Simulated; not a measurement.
# ZrO2: energy landscapes, part 4 of 4

Aim: for ZrO2, disturb the structure and relax it again and break the symmetry and see whether a relaxation comes back.

DFT r2SCAN, scalar-relativistic, plane waves, PAW. The steps go on from the part before.

### 8 Relaxing from there

input.yaml

```yaml
crystal:
  lattice:
    - [5.2867531962, 0.0, 0.0]
    - [0.0, 5.0728629409, 0.0]
    - [0.0, 0.0, 5.098301789]
  atoms:
    - { symbol: Zr, position: [0.9725220756, 0.7454119535, 0.7558054735] }
    - { symbol: Zr, position: [0.0336322188, 0.2783182535, 0.2558054735] }
    - { symbol: Zr, position: [0.4725220756, 0.2783182535, 0.7558054735] }
    - { symbol: Zr, position: [0.5336322188, 0.7454119535, 0.2558054735] }
    - { symbol: O, position: [0.6326337321, 0.9263644553, 0.8905696926] }
    - { symbol: O, position: [0.3642891207, 0.0617704411, 0.3905696926] }
    - { symbol: O, position: [0.1326337321, 0.0617704411, 0.8905696926] }
    - { symbol: O, position: [0.8642891207, 0.9263644553, 0.3905696926] }
    - { symbol: O, position: [0.76906511, 0.4577334044, 0.997624834] }
    - { symbol: O, position: [0.2278577428, 0.530401492, 0.497624834] }
    - { symbol: O, position: [0.26906511, 0.530401492, 0.997624834] }
    - { symbol: O, position: [0.7278577428, 0.4577334044, 0.497624834] }
basis:
  ecutwfc: 500
kpoints:
  mp_grid: { grid: [4, 4, 4] }
hamiltonian:
  xc: r2scan
scf:
  occupations: { method: gaussian, width: 0.05 }
output:
  forces: true
  stress: true
  eigenvalues: true
relax:
  adjacent_minimum: "off"
  f_tol: 0.01
  max_steps: 80
  cell: { stress_tol: 0.1 }
```

On the command line:

```bash
dft run input.yaml --threads 2 --pin off --max-ram 5120MiB --backend cpu --events-out ev --progress --plain --runs-dir out
```

Standard output:

```text
Warning: RAYON_NUM_THREADS=2 ignored (pool sized by the plan → 2); use --threads N
[... 10 set-up lines as earlier in the session ...]
Crystal: 12 atoms, lattice volume = 136.731 Å³
Basis set: ecut = 500 eV, 3487 PW (Γ), exchange–correlation on 160×160×160 points (64 copies of the dense FFT grid, shifted against one another)
Bands: 60, of which v1, the nominal top of the filled ones, is band 48 counted from 1 (47 counted from 0)
[... 2 set-up lines as earlier in the session ...]
k-points: 36 of 64 (time reversal used)
[... 10 set-up lines as earlier in the session ...]
SCF iter   1: F=—  HF=-21352.294591 eV  |F-HF|=—  |Δ(HF+E_count)|=         —  Δρ=1.50e-2  dr2=3.76e-1  dr2_τ=7.54e-1  ethr=1.77e-3  ⟨swp⟩=6.0  Hψ=7649  notcnv=0
preconditioner: auto → Resta (q_TF=auto, 2.572 Å⁻¹)  ε∞=3.8  [insulator: Δε(μ)=4.769 eV  Ē_g=17.804 eV  σ=0.050 eV  W_gap=1.00  n_scr=32 (ndim 8)  ℏωp=29.8 eV  f_vac=0.003  D(μ)=0.00/eV (n_scr^D=0)  ε∞_Penn≈3.8]
SCF iter   2: F=—  HF=-21352.512742 eV  |F-HF|=—  |Δ(HF+E_count)|=   2.18e-1  Δρ=6.79e-3  dr2=2.73e-2  dr2_τ=1.42e-2  ethr=3.92e-4  ⟨swp⟩=2.1  Hψ=3837  notcnv=0  defer=196
SCF iter   3: F=—  HF=-21352.511780 eV  |F-HF|=—  |Δ(HF+E_count)|=   9.63e-4  Δρ=2.90e-3  dr2=6.08e-3  dr2_τ=8.17e-4  ethr=2.85e-5  ⟨swp⟩=2.5  Hψ=3711  notcnv=0  defer=196
SCF iter   4: F=—  HF=-21352.511795 eV  |F-HF|=—  |Δ(HF+E_count)|=   1.50e-5  Δρ=6.22e-4  dr2=3.21e-4  dr2_τ=7.06e-5  ethr=6.34e-6  ⟨swp⟩=2.8  Hψ=3877  notcnv=0  defer=196
SCF iter   5: F=—  HF=-21352.511818 eV  |F-HF|=—  |Δ(HF+E_count)|=   2.36e-5  Δρ=2.11e-4  dr2=5.05e-5  dr2_τ=9.55e-6  ethr=3.34e-7  ⟨swp⟩=2.0  Hψ=3116  notcnv=0  defer=196
SCF iter   6: F=—  HF=-21352.511826 eV  |F-HF|=—  |Δ(HF+E_count)|=   7.25e-6  Δρ=5.17e-5  dr2=3.15e-6  dr2_τ=3.14e-7  ethr=5.26e-8  ⟨swp⟩=2.0  Hψ=2829  notcnv=0  defer=196
SCF iter   7: F=—  HF=-21352.511827 eV  |F-HF|=—  |Δ(HF+E_count)|=   1.59e-6  Δρ=1.57e-5  dr2=3.27e-7  dr2_τ=2.80e-8  ethr=3.28e-9  ⟨swp⟩=2.2  Hψ=3348  notcnv=0  defer=196
SCF iter   8: F=-21352.511827 eV  HF=-21352.511827 eV  |F-HF|=3.76e-8  |Δ(HF+E_count)|=   1.09e-8  Δρ=6.63e-6  dr2=5.45e-8  dr2_τ=5.11e-9  ethr=1.04e-10  ⟨swp⟩=11.2  Hψ=8979  notcnv=0
SCF 1 converged in 8 iterations: F = -21352.511827 eV  dr2 = 5.45e-8
relax step   1: F+E_penalty+E_count = -21352.51182712 eV  Δ(F+E_penalty+E_count) = +0.000e0 eV  max|allowed force component| = 1.090e0 eV/Å  Δτ_max = 0.0000 Å  P = +1.050 GPa  Ω = 136.731 Å³  (8 SCF iters, dr2 threshold 1.00e-7 eV, accepted)
Crystal: 12 atoms, lattice volume = 136.808 Å³
Basis set: ecut = 500 eV, 3499 PW (Γ), exchange–correlation on 160×160×160 points (64 copies of the dense FFT grid, shifted against one another)
[... 2 set-up lines as earlier in the session ...]
iter 1 solved again at ethr=1.40e-5 eV; its pass at ethr=3.10e-3 eV (dr2=1.35e-2 eV) is discarded
SCF iter   1: F=—  HF=-21352.576579 eV  |F-HF|=—  |Δ(HF+E_count)|=         —  Δρ=3.34e-3  dr2=1.31e-2  dr2_τ=1.99e-1  ethr=1.40e-5  ⟨swp⟩=2.1  Hψ=9381  notcnv=0
preconditioner: auto → Resta (q_TF=auto, 2.572 Å⁻¹)  ε∞=3.9  [insulator: Δε(μ)=4.405 eV  Ē_g=17.601 eV  σ=0.050 eV  W_gap=1.00  n_scr=32 (ndim 8)  ℏωp=29.8 eV  f_vac=0.003  D(μ)=0.00/eV (n_scr^D=0)  ε∞_Penn≈3.9]
SCF iter   2: F=—  HF=-21352.617774 eV  |F-HF|=—  |Δ(HF+E_count)|=   4.12e-2  Δρ=1.84e-3  dr2=3.17e-3  dr2_τ=2.87e-4  ethr=1.37e-5  ⟨swp⟩=2.0  Hψ=4311  notcnv=0
SCF iter   3: F=—  HF=-21352.617370 eV  |F-HF|=—  |Δ(HF+E_count)|=   4.04e-4  Δρ=5.81e-4  dr2=3.36e-4  dr2_τ=7.41e-5  ethr=3.30e-6  ⟨swp⟩=2.0  Hψ=3169  notcnv=0
SCF iter   4: F=—  HF=-21352.617384 eV  |F-HF|=—  |Δ(HF+E_count)|=   1.34e-5  Δρ=2.22e-4  dr2=4.05e-5  dr2_τ=8.74e-6  ethr=3.50e-7  ⟨swp⟩=2.0  Hψ=3228  notcnv=0
SCF iter   5: F=—  HF=-21352.617397 eV  |F-HF|=—  |Δ(HF+E_count)|=   1.36e-5  Δρ=8.15e-5  dr2=5.41e-6  dr2_τ=6.61e-7  ethr=4.22e-8  ⟨swp⟩=2.0  Hψ=3135  notcnv=0
SCF iter   6: F=-21352.617400 eV  HF=-21352.617400 eV  |F-HF|=8.57e-8  |Δ(HF+E_count)|=   2.69e-6  Δρ=1.79e-5  dr2=3.14e-7  dr2_τ=4.45e-8  ethr=1.25e-9  ⟨swp⟩=6.6  Hψ=9377  notcnv=0
SCF 2 converged in 6 iterations: F = -21352.617400 eV  dr2 = 3.14e-7
relax step   2: F+E_penalty+E_count = -21352.61739992 eV  Δ(F+E_penalty+E_count) = -1.056e-1 eV  max|allowed force component| = 6.000e-1 eV/Å  Δτ_max = 0.0247 Å  P = +0.236 GPa  Ω = 136.808 Å³  energy of the carried Pulay correction = -6.059e-5 eV  (6 SCF iters, dr2 threshold 1.20e-6 eV, accepted)
Crystal: 12 atoms, lattice volume = 136.429 Å³
Basis set: ecut = 500 eV, 3489 PW (Γ), exchange–correlation on 160×160×160 points (64 copies of the dense FFT grid, shifted against one another)
iter 1 solved again at ethr=4.92e-5 eV; its pass at ethr=3.10e-3 eV (dr2=4.72e-2 eV) is discarded
SCF iter   1: F=—  HF=-21352.463561 eV  |F-HF|=—  |Δ(HF+E_count)|=         —  Δρ=7.17e-3  dr2=4.76e-2  dr2_τ=9.92e-1  ethr=4.92e-5  ⟨swp⟩=1.3  Hψ=10006  notcnv=0
preconditioner: auto → Resta (q_TF=auto, 2.573 Å⁻¹)  ε∞=3.9  [insulator: Δε(μ)=4.419 eV  Ē_g=17.592 eV  σ=0.050 eV  W_gap=1.00  n_scr=32 (ndim 8)  ℏωp=29.8 eV  f_vac=0.002  D(μ)=0.00/eV (n_scr^D=0)  ε∞_Penn≈3.9]
SCF iter   2: F=—  HF=-21352.710185 eV  |F-HF|=—  |Δ(HF+E_count)|=   2.47e-1  Δρ=3.95e-3  dr2=1.11e-2  dr2_τ=1.17e-3  ethr=4.92e-5  ⟨swp⟩=2.0  Hψ=4321  notcnv=0
SCF iter   3: F=—  HF=-21352.708741 eV  |F-HF|=—  |Δ(HF+E_count)|=   1.44e-3  Δρ=1.24e-3  dr2=1.41e-3  dr2_τ=3.23e-4  ethr=1.15e-5  ⟨swp⟩=2.0  Hψ=3169  notcnv=0
SCF iter   4: F=—  HF=-21352.708737 eV  |F-HF|=—  |Δ(HF+E_count)|=   4.73e-6  Δρ=4.27e-4  dr2=1.06e-4  dr2_τ=2.79e-5  ethr=1.47e-6  ⟨swp⟩=2.0  Hψ=3281  notcnv=0
SCF iter   5: F=—  HF=-21352.708821 eV  |F-HF|=—  |Δ(HF+E_count)|=   8.39e-5  Δρ=1.56e-4  dr2=1.58e-5  dr2_τ=2.31e-6  ethr=1.10e-7  ⟨swp⟩=2.4  Hψ=3441  notcnv=0
SCF iter   6: F=-21352.708832 eV  HF=-21352.708832 eV  |F-HF|=2.87e-7  |Δ(HF+E_count)|=   1.16e-5  Δρ=3.04e-5  dr2=8.50e-7  dr2_τ=1.32e-7  ethr=1.25e-9  ⟨swp⟩=4.9  Hψ=10553  notcnv=0
SCF 3 converged in 6 iterations: F = -21352.708832 eV  dr2 = 8.50e-7
relax step   3: F+E_penalty+E_count = -21352.70883206 eV  Δ(F+E_penalty+E_count) = -9.143e-2 eV  max|allowed force component| = 4.019e-2 eV/Å  Δτ_max = 0.0542 Å  P = +0.402 GPa  Ω = 136.429 Å³  energy of the carried Pulay correction = +2.395e-4 eV  (6 SCF iters, dr2 threshold 1.20e-6 eV, accepted)
Crystal: 12 atoms, lattice volume = 136.692 Å³
iter 1 solved again at ethr=6.06e-7 eV; its pass at ethr=3.10e-3 eV (dr2=5.81e-4 eV) is discarded
SCF iter   1: F=—  HF=-21352.707724 eV  |F-HF|=—  |Δ(HF+E_count)|=         —  Δρ=7.87e-4  dr2=5.36e-4  dr2_τ=1.01e-2  ethr=6.06e-7  ⟨swp⟩=2.9  Hψ=10021  notcnv=0
preconditioner: auto → Resta (q_TF=auto, 2.572 Å⁻¹)  ε∞=3.9  [insulator: Δε(μ)=4.401 eV  Ē_g=17.578 eV  σ=0.050 eV  W_gap=1.00  n_scr=32 (ndim 8)  ℏωp=29.8 eV  f_vac=0.003  D(μ)=0.00/eV (n_scr^D=0)  ε∞_Penn≈3.9]
SCF iter   2: F=—  HF=-21352.710031 eV  |F-HF|=—  |Δ(HF+E_count)|=   2.31e-3  Δρ=4.20e-4  dr2=1.43e-4  dr2_τ=1.58e-5  ethr=5.58e-7  ⟨swp⟩=2.0  Hψ=3888  notcnv=0
SCF iter   3: F=—  HF=-21352.710030 eV  |F-HF|=—  |Δ(HF+E_count)|=   8.62e-7  Δρ=1.27e-4  dr2=1.47e-5  dr2_τ=3.66e-6  ethr=1.49e-7  ⟨swp⟩=2.1  Hψ=3186  notcnv=0
SCF iter   4: F=—  HF=-21352.710034 eV  |F-HF|=—  |Δ(HF+E_count)|=   3.64e-6  Δρ=4.68e-5  dr2=1.47e-6  dr2_τ=2.84e-7  ethr=1.53e-8  ⟨swp⟩=2.0  Hψ=3311  notcnv=0
SCF iter   5: F=-21352.710035 eV  HF=-21352.710035 eV  |F-HF|=5.24e-9  |Δ(HF+E_count)|=   9.89e-7  Δρ=1.59e-5  dr2=2.19e-7  dr2_τ=3.58e-8  ethr=1.25e-9  ⟨swp⟩=5.9  Hψ=8180  notcnv=0
SCF 4 converged in 5 iterations: F = -21352.710035 eV  dr2 = 2.19e-7
relax step   4: F+E_penalty+E_count = -21352.71003465 eV  Δ(F+E_penalty+E_count) = -1.203e-3 eV  max|allowed force component| = 5.857e-3 eV/Å  Δτ_max = 0.0048 Å  P = +0.033 GPa  Ω = 136.692 Å³  energy of the carried Pulay correction = +3.098e-5 eV  (5 SCF iters, dr2 threshold 1.20e-6 eV, accepted)
[... 1 set-up line as earlier in the session ...]
iter 1 solved again at ethr=1.36e-8 eV; its pass at ethr=3.10e-3 eV (dr2=1.31e-5 eV) is discarded
SCF iter   1: F=—  HF=-21352.710000 eV  |F-HF|=—  |Δ(HF+E_count)|=         —  Δρ=1.58e-5  dr2=2.17e-7  dr2_τ=3.65e-8  ethr=1.36e-8  ⟨swp⟩=4.1  Hψ=14759  notcnv=0
preconditioner: auto → Resta (q_TF=auto, 2.572 Å⁻¹)  ε∞=3.9  [insulator: Δε(μ)=4.402 eV  Ē_g=17.579 eV  σ=0.050 eV  W_gap=1.00  n_scr=32 (ndim 8)  ℏωp=29.8 eV  f_vac=0.003  D(μ)=0.00/eV (n_scr^D=0)  ε∞_Penn≈3.9]
SCF iter   2: F=—  HF=-21352.709999 eV  |F-HF|=—  |Δ(HF+E_count)|=   4.70e-7  Δρ=7.86e-6  dr2=5.34e-8  dr2_τ=9.01e-9  ethr=2.26e-10  ⟨swp⟩=2.0  Hψ=3636  notcnv=0
SCF iter   3: F=—  HF=-21352.709999 eV  |F-HF|=—  |Δ(HF+E_count)|=   3.27e-8  Δρ=4.19e-6  dr2=1.76e-8  dr2_τ=1.82e-9  ethr=5.56e-11  ⟨swp⟩=2.1  Hψ=3632  notcnv=0
SCF iter   4: F=-21352.709999 eV  HF=-21352.709999 eV  |F-HF|=1.02e-10  |Δ(HF+E_count)|=   1.36e-8  Δρ=5.15e-7  dr2=2.72e-10  dr2_τ=4.86e-11  ethr=1.00e-12  ⟨swp⟩=4.6  Hψ=9818  notcnv=0
SCF 5 converged in 4 iterations: F = -21352.709999 eV  dr2 = 2.72e-10
relax step   5: F+E_penalty+E_count = -21352.70999940 eV  Δ(F+E_penalty+E_count) = +3.526e-5 eV  max|allowed force component| = 5.817e-3 eV/Å  Δτ_max = 0.0000 Å  P = +0.033 GPa  Ω = 136.692 Å³  stress off target by 4.56e-2 GPa  SCF on the basis re-selected at this cell (its energy is not comparable with the rows above)  (4 SCF iters)
basis re-selected at this cell: Δ(F+E_penalty+E_count) = +3.526e-5 eV, ΔP = +0.000 GPa vs the last step (what re-selecting the basis moved, of the pressure what is left beyond the Pulay correction that the steps carried, after the strain that the cell walked since its last selection, with what the two solves' SCF thresholds leave and, on support functions, any second-order correction that the steps lacked; it is no measure of the basis error at this ecutwfc). This SCF's stress stands 4.56e-2 GPa from its target on what of the cell is left free (relax.cell.stress_tol is 1.00e-1 GPa) and its largest allowed force component is 5.82e-3 eV/Å (relax.f_tol is 1.00e-2 eV/Å): within both
SCF converged after 4 iterations
Free energy (F): -21352.709999 eV
Harris-Foulkes:  -21352.709999 eV  (|F-HF|=1.02e-10)
Internal energy: -21352.709999 eV  (E = F + TS)
E sigma→0 (E₀):  -21352.709999 eV
Fermi energy:    12.964732 eV
--- Per-component energies (eV) ---
  E_band       = -390.002201
  E_kinetic    = 2755.342039
  E_local      = -4757.573528  (includes V_loc(G=0)·N_el)
  E_nonlocal   = 678.294088
  E_hartree    = 1572.948254
  E_xc         = -1221.468576
  E_vxc        = -1704.417236  (∫ρ·V_xc dr)
  E_paw        = -13158.340209  (= ΣΔE_a)
  E_vpaw       = -611.305642  (= ΣTr[D̂ρ^β])
  E_aug_tail   = 0.008104  (compensation charges beyond the density's cutoff)
  E_vtau       = 103.752882  (kinetic-family band-sum trace: ∫τ·v_τ [+ j·A + Jᵃ·Aᵃ] dr)
  E_ewald      = -7221.005678
  E_core_change = -0.914494  (= ΣΔE_core)
  E_smearing   = -0.000000  (= −TS)
  E_closure    = -0.000000  (closes the sum)
  Σ components = -21352.709999   (vs F -21352.709999, Δ=0.00e0)
--- Forces (eV/Å), atoms counted from 1 ---
  atom   1  Zr    -0.00022405     0.00190016    -0.00018373
  atom   2  Zr    -0.00284952    -0.00271414    -0.00004743
  atom   3  Zr     0.00399363    -0.00223036     0.00017128
  atom   4  Zr    -0.00069071     0.00154260    -0.00077216
  atom   5  O      0.00008786    -0.00502863     0.00278058
  atom   6  O      0.00015784     0.00508169     0.00454112
  atom   7  O      0.00020271     0.00581691     0.00494112
  atom   8  O     -0.00082205    -0.00511126     0.00184749
  atom   9  O      0.00149946     0.00078591    -0.00257448
  atom  10  O      0.00050693    -0.00012607    -0.00361305
  atom  11  O      0.00156582    -0.00057645    -0.00339612
  atom  12  O     -0.00342852     0.00066364    -0.00364848
  max |Σ_I F_I| component: 4.61e-5 eV/Å
--- Stress (GPa, compression-positive) ---
        0.039895       0.002562      -0.001896
        0.002562       0.015172      -0.001389
       -0.001896      -0.001389       0.044765
  P = ⅓ Tr σ = 0.0333 GPa (0.333 kbar)
--- Band table (eV; the first three rows and the last of 36) ---
  k-point 0: bands = ["-38.3326", "-38.2715", "-38.2695", "-38.2662", "-16.2487", "-16.2464", "-16.2190", "-15.8050", "-15.7128", "-15.6769", "-15.6732", "-15.6375", "-15.6194", "-15.4987", "-15.4773", "-15.4704", "-7.9147", "-6.8355", "-6.6933", "-6.6823", "-5.9517", "-5.9107", "-5.8668", "-5.6556", "5.5923", "5.7065", "5.8091", "6.1402", "6.3505", "6.3928", "7.7374", "7.7809", "7.8601", "7.9653", "8.2981", "8.4534", "8.7454", "8.7618", "8.8873", "9.2476", "9.3095", "9.5826", "9.7053", "9.8581", "10.0027", "10.4960", "10.6449", "10.7637", "15.6926", "15.7152", "15.9082", "16.2028", "16.2451", "16.5293", "16.6807", "17.0041", "17.2152", "17.6404", "17.6483", "17.7497"]
  k-point 1: bands = ["-38.3229", "-38.2760", "-38.2712", "-38.2697", "-16.1763", "-16.1685", "-16.1595", "-15.8774", "-15.7549", "-15.6949", "-15.6841", "-15.6514", "-15.5907", "-15.5582", "-15.5240", "-15.5005", "-7.6468", "-6.8051", "-6.7058", "-6.6460", "-6.0857", "-5.9342", "-5.8769", "-5.7712", "5.7081", "5.8542", "6.1445", "6.2836", "6.4967", "6.9082", "7.3658", "7.4045", "7.6923", "7.9920", "7.9990", "8.5333", "8.5870", "8.6088", "8.7983", "9.1506", "9.3000", "9.4540", "9.7159", "9.9128", "10.0171", "10.4344", "10.5641", "10.6314", "15.4021", "15.7290", "15.8082", "16.0947", "16.4526", "16.6492", "16.6843", "16.7210", "17.5000", "17.8059", "17.8323", "17.8357"]
  k-point 2: bands = ["-38.2995", "-38.2994", "-38.2705", "-38.2703", "-16.0358", "-16.0357", "-16.0297", "-16.0296", "-15.8437", "-15.8437", "-15.6671", "-15.6670", "-15.5729", "-15.5728", "-15.5486", "-15.5484", "-7.0326", "-7.0324", "-6.7460", "-6.7459", "-6.0358", "-6.0357", "-5.9025", "-5.9024", "5.9637", "5.9637", "6.7881", "6.7882", "6.8118", "6.8118", "7.1339", "7.1340", "7.4379", "7.4380", "8.3292", "8.3293", "8.3361", "8.3362", "8.8444", "8.8445", "9.1109", "9.1111", "9.8988", "9.8989", "10.3934", "10.3934", "10.5042", "10.5043", "15.3256", "15.3258", "15.8571", "15.8571", "16.7207", "16.7209", "16.7498", "16.7500", "17.7793", "17.7794", "17.9021", "17.9023"]
  k-point 35: bands = ["-38.2850", "-38.2849", "-38.2849", "-38.2845", "-16.2126", "-16.2126", "-16.2125", "-16.2125", "-15.5869", "-15.5869", "-15.5868", "-15.5867", "-15.5335", "-15.5334", "-15.5333", "-15.5331", "-7.0587", "-7.0585", "-7.0583", "-7.0582", "-5.8098", "-5.8098", "-5.8096", "-5.8096", "6.6841", "6.6842", "6.6844", "6.6845", "6.9083", "6.9085", "6.9088", "6.9090", "8.0475", "8.0476", "8.0478", "8.0479", "8.7236", "8.7236", "8.7239", "8.7241", "9.3313", "9.3314", "9.3316", "9.3317", "9.9341", "9.9342", "9.9347", "9.9348", "15.3788", "15.3792", "15.3793", "15.3795", "16.3698", "16.3698", "16.3699", "16.3701", "17.3838", "17.3842", "17.3845", "17.3849"]
--- Relaxed structure (4 steps of the walk, 4 accepted, 1 SCFs on fresh bases) ---
  F+E_penalty+E_count = -21352.70999940 eV   max|allowed force component| = 5.817e-3 eV/Å   (the final SCF, on the basis selected at the relaxed cell)
  cell:  # Å, volume = 136.6921 Å³
    - [5.286365540875947, -6.196448575862429e-5, 6.0018166449397295e-5]
    - [-5.945754072325329e-5, 5.072479306245048, 5.199911889683501e-5]
    - [5.7878761127226685e-5, 5.225987849203032e-5, 5.09760059167729]
  atoms:
    - { symbol: Zr, position: [0.9693594485200098, 0.7334746935863902, 0.7512894760550233] }
    - { symbol: Zr, position: [0.030649400013670593, 0.2665252347517309, 0.25127898024842477] }
    - { symbol: Zr, position: [0.46932571606700185, 0.2665077802792535, 0.751280049350595] }
    - { symbol: Zr, position: [0.5306588792539859, 0.733486398018331, 0.2512957884883076] }
    - { symbol: O, position: [0.634016173422309, 0.9321590023193737, 0.8925947454271429] }
    - { symbol: O, position: [0.3659874293427053, 0.06785690144770458, 0.39252448166819337] }
    - { symbol: O, position: [0.1340115637208492, 0.06785108721649658, 0.8925251212997536] }
    - { symbol: O, position: [0.8659940132341469, 0.9321607039852502, 0.39260663642473564] }
    - { symbol: O, position: [0.770382159481072, 0.4635531310521253, 1.000142509262032] }
    - { symbol: O, position: [0.22959257689954796, 0.536425653968751, 0.5001542907225346] }
    - { symbol: O, position: [0.2703887817742766, 0.5364428925125706, 1.0001550770323369] }
    - { symbol: O, position: [0.7296338582704266, 0.46355652046202384, 0.5001528444209219] }
```

It took 95 s on 2 threads of Intel Xeon Platinum 8488C (Sapphire Rapids), shared host; peak memory 0.79 GiB.

Relaxation path:

| step | energy from step 1 (eV/cell) | largest force component (eV/Å) | pressure (GPa) | volume (Å³) |
| --- | --- | --- | --- | --- |
| 1 | 0.0000 | 1.0899 | 1.05 | 136.73 |
| 2 | -0.1056 | 0.6000 | 0.24 | 136.81 |
| 3 | -0.1970 | 0.0402 | 0.40 | 136.43 |
| 4 | -0.1982 | 0.0059 | 0.03 | 136.69 |
| 5 | -0.1982 | 0.0058 | 0.03 | 136.69 |

Step 1 is the start. Step 5 repeats the geometry before it on a plane-wave basis chosen anew for that cell, so its energy need not be comparable with the rows above.

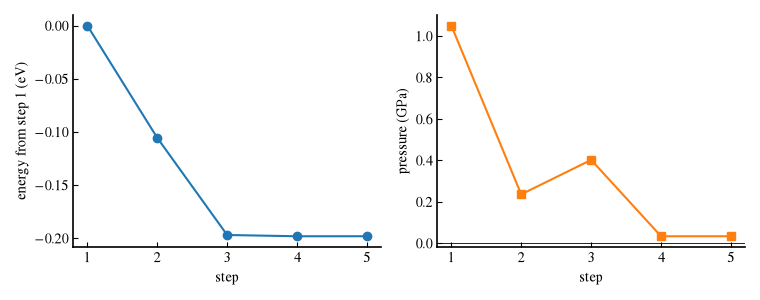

Energy and pressure along the relaxation.

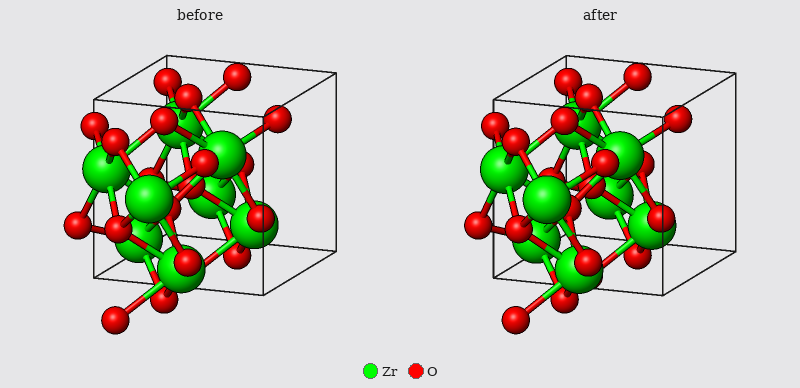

Before and after, at one scale. The change is too small to see at this scale.

|  | before | after | change |
| --- | --- | --- | --- |
| a (Å) | 5.287 | 5.286 | 0.0 % |
| b (Å) | 5.073 | 5.072 | 0.0 % |
| c (Å) | 5.098 | 5.098 | 0.0 % |
| volume (Å³/atom) | 11.39 | 11.39 | 0.0 % |
| shortest distance (Å) | 1.940 | 2.038 | +5.0 % |
| space group (0.01 Å) | P1 | Pca2_1 | changed |

### 9 Summary of results

This closing draws on all 4 parts. Changes of volume or cell count from the first structure of part 1.

| quantity | value |
| --- | --- |
| cost of the disturbance (symmetry broken, then relaxed, step 3) | 322.3 meV/atom |
| end of the relaxation, from the reference (symmetry broken, then relaxed, step 3) | +0.0 meV/atom |
| final space group (symmetry broken, then relaxed, step 3) | Pca2_1 (tolerance 0.05 Å; reference Pca2_1) |
| volume change (symmetry broken, then relaxed, step 3) | -0.00 % |
| cost of the disturbance (test of stability by relaxation, step 6) | 16.5 meV/atom |
| end of the relaxation, from the reference (test of stability by relaxation, step 6) | +0.0 meV/atom |
| final space group (test of stability by relaxation, step 6) | Pca2_1 (tolerance 0.05 Å; reference Pca2_1) |
| volume change (test of stability by relaxation, step 6) | -0.03 % |

**Reading.** Symmetry broken, then relaxed, step 3: it comes back to the reference (within 1.5 meV/atom), so the structure resists this disturbance. Test of stability by relaxation, step 6: it comes back to the reference (within 1.5 meV/atom), so the structure resists this disturbance.
